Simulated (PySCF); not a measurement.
# Me3Si(SMe): NMR shifts at several levels of theory

Aim: compute the NMR shifts of Me3Si(SMe) (`CS[Si](C)(C)C`) at several levels, and see how far they spread and what each costs.

Computed with PySCF 2.14.0, with density-fitted response routines of our own, on a single molecule in the gas phase. Atoms are numbered from 0 throughout.

**Experimental background.**

From U. Herzog, Habilitationsschrift, TU Bergakademie Freiberg, 2002/2003, for a solution: 29Si shift of Si2 against TMS 16.46 ppm.

How close the calculation comes is told below.

## 1. Starting geometry

18 atoms, charge 0, multiplicity 1; geometry from: GFN2-xTB.

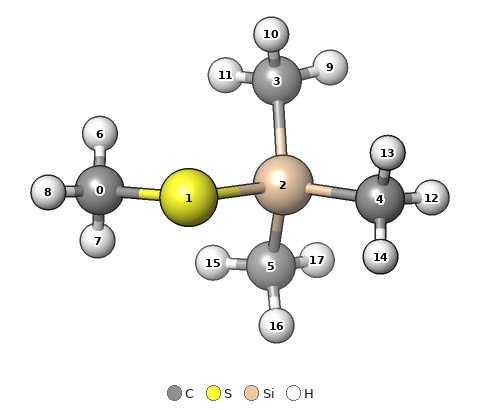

As it starts; carbon grey, sulfur yellow, silicon light orange, hydrogen white, atoms numbered; sticks join atoms by distance.

## 2. Optimising the geometry at PBE0-D3(BJ)/def2-SVP

What the job is given:

```
{"job": {"xc": "PBE0", "basis": "def2-SVP", "d3": "d3bj", "grid": 1, "kind": "geom"}, "charge": 0, "multiplicity": 1}
C      2.645090     0.091760    -0.047750
S      1.448840     0.339130     1.302370
Si    -0.434000     0.033940     0.249990
C     -0.519120    -1.766990    -0.377090
C     -1.771030     0.395240     1.547520
C     -0.550900     1.257060    -1.208700
H      2.509230    -0.892430    -0.484240
H      2.515160     0.865130    -0.797930
H      3.633440     0.168590     0.393700
H     -1.521530    -2.017020    -0.710950
H     -0.248350    -2.468790     0.407680
H      0.151260    -1.935550    -1.216050
H     -2.762870     0.327130     1.112980
H     -1.717470    -0.307920     2.372250
H     -1.654350     1.392420     1.960050
H      0.270340     1.136870    -1.910540
H     -0.536940     2.285180    -0.856510
H     -1.474320     1.108900    -1.760100
```

The log of the run:

```text
step   0  E = -846.61864720  max force = 0.015976
step   1  E = -846.62156448  max force = 0.002553
step   2  E = -846.62164062  max force = 0.001131
step   3  E = -846.62171211  max force = 0.001136
step   4  E = -846.62173990  max force = 0.001213
step   5  E = -846.62178913  max force = 0.000689
step   6  E = -846.62181050  max force = 0.000225
step   7  E = -846.62183151  max force = 0.000724
step   8  E = -846.62184404  max force = 0.000745
step   9  E = -846.62185143  max force = 0.000403
optimisation converged
```

Wall time 1.7 min (1 thread, shared host).

Along the way:

| step | energy from step 0 (eV) | largest force component (eV/Å) |
| --- | --- | --- |
| 0 | 0.0000 | 0.8215 |
| 1 | -0.0794 | 0.1313 |
| 2 | -0.0815 | 0.0582 |
| 3 | -0.0834 | 0.0584 |
| 4 | -0.0842 | 0.0624 |
| 5 | -0.0855 | 0.0354 |
| 6 | -0.0861 | 0.0116 |
| 7 | -0.0866 | 0.0372 |
| 8 | -0.0870 | 0.0383 |
| 9 | -0.0872 | 0.0207 |

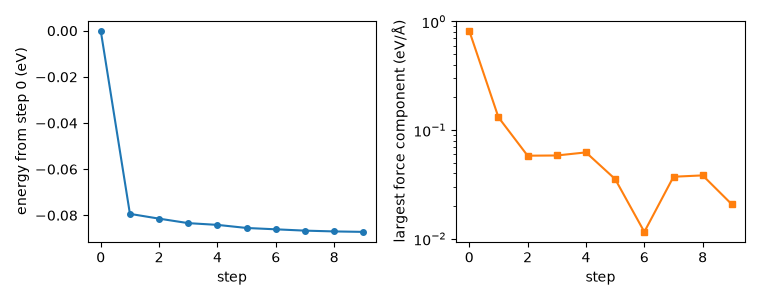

Energy and force, step by step.

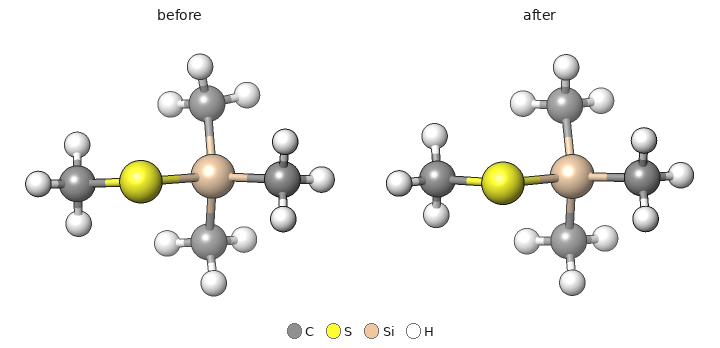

Before and after, at one scale.

Close pairs (by a distance rule), those that changed most:

| bond | before (Å) | after (Å) | change (Å) |
| --- | --- | --- | --- |
| Si2–C3 | 1.909 | 1.879 | -0.030 |
| Si2–C5 | 1.907 | 1.880 | -0.027 |
| Si2–C4 | 1.898 | 1.875 | -0.023 |
| S1–Si2 | 2.178 | 2.159 | -0.020 |
| C4–H12 | 1.085 | 1.102 | +0.017 |
| C5–H17 | 1.086 | 1.102 | +0.017 |
| C3–H9 | 1.086 | 1.102 | +0.017 |
| C4–H13 | 1.085 | 1.101 | +0.016 |

The end geometry stands in the next job.

| at the end point | value |
| --- | --- |
| point group (found at 0.08 Å tolerance) | C1 |
| rotational constants (GHz, main isotopes) | 2.684, 1.583, 1.470 |
| dipole moment (D) | 1.78 |

## 3. NMR shieldings: PBE0/cc-pVDZ

What the job is given:

```
{"job": {"kind": "nmr", "xc": "PBE0", "basis": "cc-pVDZ", "pop": true}, "charge": 0, "multiplicity": 1}
C      2.640469     0.035222     0.052808
S      1.393332     0.414567     1.325500
Si    -0.434997     0.068658     0.231215
C     -0.485799    -1.700957    -0.399460
C     -1.795731     0.380370     1.482877
C     -0.564010     1.263589    -1.214115
H      2.587800    -1.015828    -0.264576
H      2.539188     0.691413    -0.823384
H      3.624525     0.212707     0.507066
H     -1.434851    -1.897847    -0.924640
H     -0.397137    -2.413848     0.434466
H      0.332816    -1.900137    -1.108542
H     -2.785855     0.241963     1.019933
H     -1.713888    -0.314126     2.333049
H     -1.741169     1.408022     1.873987
H      0.253247     1.114275    -1.936864
H     -0.520351     2.304845    -0.860002
H     -1.515109     1.119761    -1.752637
```

With the program's defaults for keys left out, this is: GIAO PBE0/cc-pVDZ NMR shielding, non-relativistic, gas phase.

The log of the run:

```text
coarse grid: 15032 points
cycle   1  E = -846.8546440041  dE =  1.979e-01  |g| = 4.953e-01  |ddm| = 7.171e+00
cycle   2  E = -846.8535442143  dE =  1.100e-03  |g| = 5.038e-01  |ddm| = 1.970e+00
cycle   3  E = -846.9221748481  dE = -6.863e-02  |g| = 2.904e-02  |ddm| = 9.363e-01
cycle   4  E = -846.9223719637  dE = -1.971e-04  |g| = 1.561e-02  |ddm| = 1.010e-01
cycle   5  E = -846.9224485673  dE = -7.660e-05  |g| = 2.368e-03  |ddm| = 4.082e-02
cycle   6  E = -846.9224501936  dE = -1.626e-06  |g| = 6.047e-04  |ddm| = 5.258e-03
final grid: 132968 points
cycle   7  E = -846.9373150407  dE = -1.599e-05  |g| = 9.993e-03  |ddm| = 6.034e-02
cycle   8  E = -846.9373029584  dE =  1.208e-05  |g| = 1.201e-02  |ddm| = 3.867e-02
cycle   9  E = -846.9373417384  dE = -3.878e-05  |g| = 6.203e-04  |ddm| = 2.142e-02
cycle  10  E = -846.9373418579  dE = -1.194e-07  |g| = 1.244e-04  |ddm| = 1.219e-03
cycle  11  E = -846.9373418614  dE = -3.575e-09  |g| = 4.547e-05  |ddm| = 2.810e-04
cycle  12  E = -846.9373418620  dE = -5.691e-10  |g| = 1.074e-05  |ddm| = 1.006e-04
converged SCF energy = -846.9373418620

GIAO shielding tensors (ppm)
atom      isotropic    diamagn.    paramagn.     s11        s22        s33       span
  0 C      184.276     246.977     -62.701    174.594    177.101    201.131     26.537
  1 S      717.644    1060.314    -342.670    646.997    673.209    832.726    185.729
  2 Si     398.140     887.314    -489.173    372.899    405.094    416.428     43.530
  3 C      196.735     246.878     -50.144    185.589    198.466    206.149     20.559
  4 C      196.793     245.792     -48.999    192.817    195.030    202.533      9.716
  5 C      196.689     246.804     -50.114    185.253    198.670    206.145     20.892
  6 H       29.493      31.324      -1.831     23.607     28.286     36.586     12.979
  7 H       29.509      31.428      -1.919     23.585     28.403     36.539     12.954
  8 H       29.540      28.760       0.780     23.681     26.591     38.349     14.668
  9 H       31.249      30.400       0.849     27.108     28.439     38.198     11.090
 10 H       31.209      30.428       0.781     27.386     28.327     37.914     10.527
 11 H       30.771      31.675      -0.904     26.330     29.776     36.207      9.878
 12 H       31.208      29.401       1.807     27.090     28.259     38.275     11.185
 13 H       31.044      29.573       1.471     26.782     28.808     37.541     10.759
 14 H       31.042      29.556       1.486     26.785     28.836     37.504     10.719
 15 H       30.767      31.552      -0.785     26.327     29.712     36.262      9.935
 16 H       31.213      30.335       0.878     27.378     28.350     37.911     10.532
 17 H       31.258      30.360       0.898     27.098     28.461     38.215     11.117
```

It took 20 s on 1 thread, shared host.

Shifts follow as δ = σ(reference) − σ, with reference shieldings (ppm) from runs at the same level and on the same kind of geometry: 1H TMS 31.29, 13C TMS 196.8, 29Si TMS 418.6, 33S CS2 549. The references are single molecules in the gas phase. Atoms listed in one row are averaged.

| atoms | environment | σ (ppm) | δ (ppm) | measured |
| --- | --- | --- | --- | --- |
| C0 | methyl carbon bonded to S | 184.3 | 12.5 | – |
| C3, C4, C5 | methyl carbon bonded to Si | 196.7 | 0.0 | – |
| H6, H7, H8 | hydrogen on a methyl carbon bonded to S | 29.51 | 1.78 | – |
| H9, H10, H11, H12, H13 and 4 more | hydrogen on a methyl carbon bonded to Si | 31.08 | 0.21 | – |
| S1 | sulfur bonded to C, Si | 718 | -169 | – |
| Si2 | silicon bonded to 3 C, S | 398.1 | 20.5 | 16.5 |

Measured values: solution; U. Herzog, Habilitationsschrift, TU Bergakademie Freiberg, 2002/2003, against TMS.

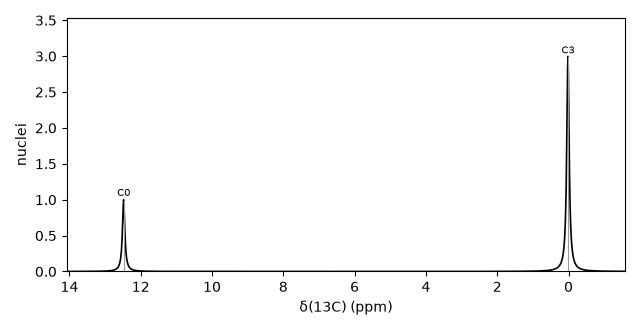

13C lines at the computed shifts, without couplings. Lines are broadened to a width of 0.08 ppm (Lorentzian).

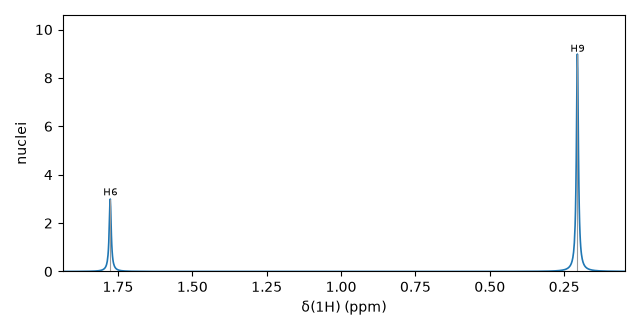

1H lines at the computed shifts, without couplings. Lines are broadened to a width of 0.01 ppm (Lorentzian).

Charges from the same density, by scheme (e):

| atoms | Mulliken | IAO | Hirshfeld | ESP fit |
| --- | --- | --- | --- | --- |
| C0 | -0.19 | -0.49 | -0.11 | -0.32 |
| S1 | -0.24 | -0.20 | -0.12 | -0.33 |
| Si2 | 0.34 | 1.00 | 0.36 | 0.78 |
| C3, C4, C5 | -0.25 | -0.71 | -0.21 | -0.62 |

IAO charges:

C0 -0.49; S1 -0.20; Si2 1.00; C3 -0.71; C4 -0.71; C5 -0.71; H6 0.15; H7 0.15; H8 0.16; H9 0.15; H10 0.16; H11 0.15; H12 0.15; H13 0.16; H14 0.16; H15 0.15; H16 0.16; H17 0.15

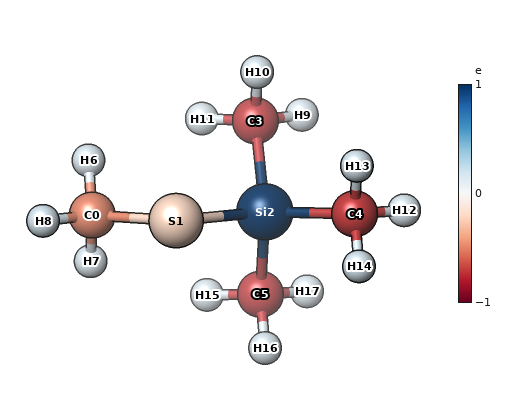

IAO charges, as colours on the atoms.

Mayer bond orders: C0–S1 1.03, S1–Si2 1.05, Si2–C3 1.05, Si2–C4 1.07, Si2–C5 1.05.

## 4. NMR shieldings: PBE0/aug-cc-pVDZ

Same as in step 3 but for these lines:

```diff
@@ -1,2 +1,2 @@
-{"job": {"kind": "nmr", "xc": "PBE0", "basis": "cc-pVDZ", "pop": true}, "charge": 0, "multiplicity": 1}
+{"job": {"kind": "nmr", "xc": "PBE0", "basis": "aug-cc-pVDZ", "pop": true}, "charge": 0, "multiplicity": 1}
 C      2.640469     0.035222     0.052808
```

Method: GIAO PBE0/aug-cc-pVDZ NMR shielding, non-relativistic, gas phase.

The log of the run:

```text
coarse grid: 15032 points
cycle   1  E = -846.8677065895  dE =  1.849e-01  |g| = 5.070e-01  |ddm| = 9.077e+00
cycle   2  E = -846.8627063143  dE =  5.000e-03  |g| = 5.261e-01  |ddm| = 2.169e+00
cycle   3  E = -846.9378587833  dE = -7.515e-02  |g| = 2.974e-02  |ddm| = 1.070e+00
cycle   4  E = -846.9380516480  dE = -1.929e-04  |g| = 1.743e-02  |ddm| = 1.125e-01
cycle   5  E = -846.9381477863  dE = -9.614e-05  |g| = 2.428e-03  |ddm| = 4.598e-02
cycle   6  E = -846.9381495002  dE = -1.714e-06  |g| = 6.273e-04  |ddm| = 6.566e-03
final grid: 132968 points
cycle   7  E = -846.9531546213  dE = -2.548e-05  |g| = 1.007e-02  |ddm| = 1.880e-01
cycle   8  E = -846.9531413402  dE =  1.328e-05  |g| = 1.225e-02  |ddm| = 4.703e-02
cycle   9  E = -846.9531815403  dE = -4.020e-05  |g| = 6.962e-04  |ddm| = 2.375e-02
cycle  10  E = -846.9531816955  dE = -1.551e-07  |g| = 1.479e-04  |ddm| = 1.689e-03
cycle  11  E = -846.9531817005  dE = -5.030e-09  |g| = 6.145e-05  |ddm| = 4.968e-04
cycle  12  E = -846.9531817015  dE = -1.045e-09  |g| = 1.331e-05  |ddm| = 1.681e-04
cycle  13  E = -846.9531817016  dE = -4.866e-11  |g| = 3.397e-06  |ddm| = 4.178e-05
converged SCF energy = -846.9531817016

GIAO shielding tensors (ppm)
atom      isotropic    diamagn.    paramagn.     s11        s22        s33       span
  0 C      182.082     204.084     -22.002    170.599    175.074    200.572     29.973
  1 S      707.654    1043.920    -336.265    645.429    659.028    818.506    173.077
  2 Si     397.494     859.801    -462.306    373.477    404.478    414.528     41.051
  3 C      195.416     173.931      21.484    184.143    196.563    205.541     21.398
  4 C      195.377     171.241      24.136    191.224    193.079    201.827     10.604
  5 C      195.349     173.716      21.632    183.875    196.705    205.466     21.592
  6 H       29.394      26.516       2.878     23.690     28.074     36.417     12.727
  7 H       29.413      26.374       3.039     23.683     28.192     36.364     12.682
  8 H       29.445      31.140      -1.696     23.781     26.628     37.925     14.143
  9 H       31.245      22.491       8.754     27.108     28.540     38.087     10.979
 10 H       31.260      23.581       7.679     27.394     28.472     37.913     10.519
 11 H       30.785      22.630       8.155     26.396     29.832     36.127      9.731
 12 H       31.260      24.195       7.065     27.163     28.419     38.198     11.035
 13 H       31.143      23.264       7.879     26.966     28.942     37.520     10.554
 14 H       31.142      23.189       7.952     26.964     28.976     37.485     10.521
 15 H       30.783      22.605       8.179     26.395     29.777     36.178      9.783
 16 H       31.262      23.655       7.607     27.388     28.492     37.906     10.518
 17 H       31.258      22.352       8.906     27.102     28.562     38.108     11.006
```

Run time: 48 s. Hardware: 1 thread, shared host.

Key values: δ C0 13.0, C3 -0.3, S1 -150, Si2 19.2, H6 1.98, H9 0.27 ppm (means over like atoms).

## 5. NMR shieldings: PBE0/pcSseg-0

Same as in step 4 but for these lines:

```diff
@@ -1,2 +1,2 @@
-{"job": {"kind": "nmr", "xc": "PBE0", "basis": "aug-cc-pVDZ", "pop": true}, "charge": 0, "multiplicity": 1}
+{"job": {"kind": "nmr", "xc": "PBE0", "basis": "pcSseg-0", "pop": true}, "charge": 0, "multiplicity": 1}
 C      2.640469     0.035222     0.052808
```

Level: GIAO PBE0/pcSseg-0 NMR shielding, non-relativistic, gas phase.

The log of the run:

```text
coarse grid: 15032 points
cycle   1  E = -845.6708277040  dE =  6.237e-02  |g| = 4.286e-01  |ddm| = 4.018e+00
cycle   2  E = -845.6718650859  dE = -1.037e-03  |g| = 4.316e-01  |ddm| = 1.208e+00
cycle   3  E = -845.7209259552  dE = -4.906e-02  |g| = 2.128e-02  |ddm| = 5.327e-01
cycle   4  E = -845.7210024771  dE = -7.652e-05  |g| = 1.388e-02  |ddm| = 6.219e-02
cycle   5  E = -845.7210584566  dE = -5.598e-05  |g| = 8.557e-04  |ddm| = 2.585e-02
cycle   6  E = -845.7210586583  dE = -2.017e-07  |g| = 5.196e-04  |ddm| = 3.252e-03
final grid: 132968 points
cycle   7  E = -845.7718620203  dE = -1.608e-05  |g| = 7.525e-03  |ddm| = 2.829e-02
cycle   8  E = -845.7718550476  dE =  6.973e-06  |g| = 9.080e-03  |ddm| = 2.091e-02
cycle   9  E = -845.7718769566  dE = -2.191e-05  |g| = 2.757e-04  |ddm| = 1.205e-02
cycle  10  E = -845.7718769771  dE = -2.046e-08  |g| = 1.359e-04  |ddm| = 6.802e-04
cycle  11  E = -845.7718769819  dE = -4.759e-09  |g| = 1.958e-05  |ddm| = 1.613e-04
cycle  12  E = -845.7718769820  dE = -1.316e-10  |g| = 5.800e-06  |ddm| = 5.292e-05
converged SCF energy = -845.7718769820

GIAO shielding tensors (ppm)
atom      isotropic    diamagn.    paramagn.     s11        s22        s33       span
  0 C      180.712     253.741     -73.029    169.521    173.537    199.078     29.557
  1 S      747.799    1056.491    -308.692    687.670    697.541    858.184    170.514
  2 Si     317.105     878.261    -561.156    283.998    320.852    346.464     62.466
  3 C      193.886     260.245     -66.359    182.102    195.602    203.954     21.852
  4 C      193.359     259.794     -66.435    188.728    191.691    199.659     10.932
  5 C      193.841     260.258     -66.418    181.741    195.806    203.975     22.234
  6 H       31.320      30.020       1.301     25.227     30.182     38.551     13.323
  7 H       31.365      30.011       1.354     25.214     30.348     38.533     13.319
  8 H       30.998      30.518       0.480     24.827     27.698     40.469     15.642
  9 H       32.740      31.774       0.966     28.046     29.972     40.202     12.156
 10 H       32.874      31.643       1.231     28.672     29.828     40.122     11.450
 11 H       32.458      31.949       0.510     27.481     31.514     38.381     10.900
 12 H       32.726      31.330       1.396     28.048     29.862     40.267     12.219
 13 H       32.535      31.244       1.291     27.756     30.219     39.629     11.873
 14 H       32.534      31.253       1.281     27.775     30.229     39.598     11.823
 15 H       32.462      31.887       0.575     27.510     31.439     38.438     10.929
 16 H       32.879      31.628       1.251     28.657     29.863     40.117     11.460
 17 H       32.748      31.770       0.978     28.039     29.989     40.215     12.175
```

Wall time 9.1 s (1 thread, shared host).

This run: δ C0 12.8, C3 -0.2, S1 -232, Si2 31.4, H6 1.60, H9 0.17 ppm (means over like atoms).

## 6. Run by run: NMR shifts

Shifts (ppm), means over like atoms, with basis size and wall time:

| run | C0 | C3 | H6 | H9 | S1 | Si2 | functions | time |
| --- | --- | --- | --- | --- | --- | --- | --- | --- |
| PBE0/cc-pVDZ | 12.5 | 0.0 | 1.78 | 0.21 | -169 | 20.5 | 152 | 20 s |
| PBE0/aug-cc-pVDZ | 13.0 | -0.3 | 1.98 | 0.27 | -150 | 19.2 | 254 | 48 s |
| PBE0/pcSseg-0 | 12.8 | -0.2 | 1.60 | 0.17 | -232 | 31.4 | 86 | 9.1 s |
| measured | – | – | – | – | – | 16.5 | – | – |

Measured: solution; U. Herzog, Habilitationsschrift, TU Bergakademie Freiberg, 2002/2003.

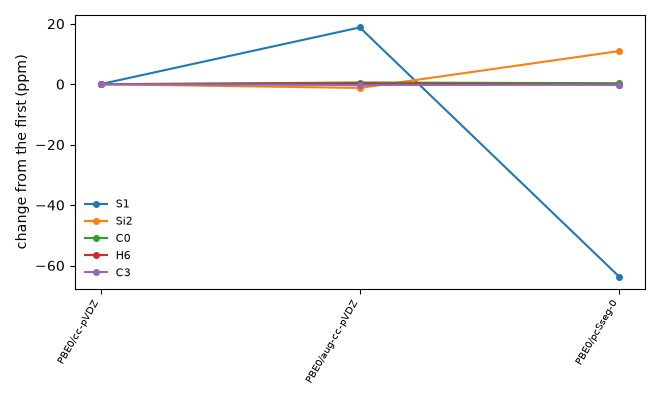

How five of the tabulated atoms move from run to run.

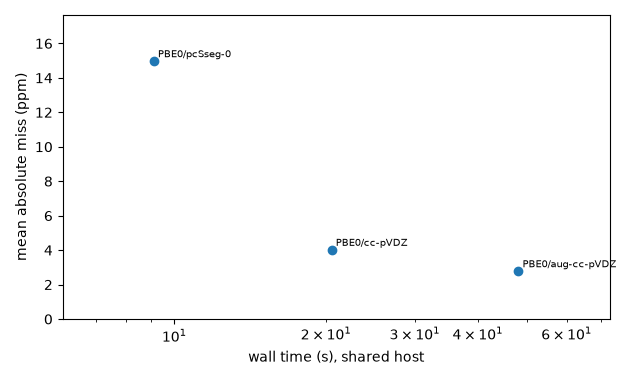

Cost against miss for the one measured 29Si shift.

## 7. Outcome

| quantity | value |
| --- | --- |
| point group | C1 |
| rotational constants (main isotopes) | 2.68, 1.58, 1.47 GHz |
| 13C shifts against TMS (PBE0/cc-pVDZ, means over atoms taken as alike) | 12.5, 0.0 ppm |
| 1H shifts against TMS (PBE0/cc-pVDZ, means over atoms taken as alike) | 1.78, 0.21 ppm |
| 33S shifts against CS2 (PBE0/cc-pVDZ) | -169 ppm |
| 29Si shifts against TMS (PBE0/cc-pVDZ) | 20.5 ppm |
| measured, and computed on the same scale | Si2 δ 16.5, 20.5 ppm |
| range of the shift of S1 | -232 to -150 ppm |

**Reading.** Single values in the summary come from the first run of each kind that ended normally (PBE0/cc-pVDZ), which need not be the best level. The optimisation took 9 steps and gained 0.087 eV; among the close pairs (by a distance rule), Si2–C3 changed most, from 1.909 to 1.879 Å. At PBE0/cc-pVDZ: Shielding is most anisotropic at S1 (span 186 ppm, paramagnetic term -343 ppm). The one measured 29Si shift is missed by +4.0 ppm (computed less measured, unscaled). Vibration, temperature and solvent are missing from the calculation, and it holds one conformer, so part of the miss against the measured shifts is not the functional's. Across the 3 runs the shift of S1 moves most, between -232 (PBE0/pcSseg-0) and -150 ppm (PBE0/aug-cc-pVDZ). Part of that comes from the computed reference. For the one measured 29Si shift, PBE0/aug-cc-pVDZ misses least (2.8 ppm, 48 s) and PBE0/pcSseg-0 most (15.0 ppm, 9.1 s). One molecule ranks no method: errors cancel, and vibration and temperature are missing from all runs.
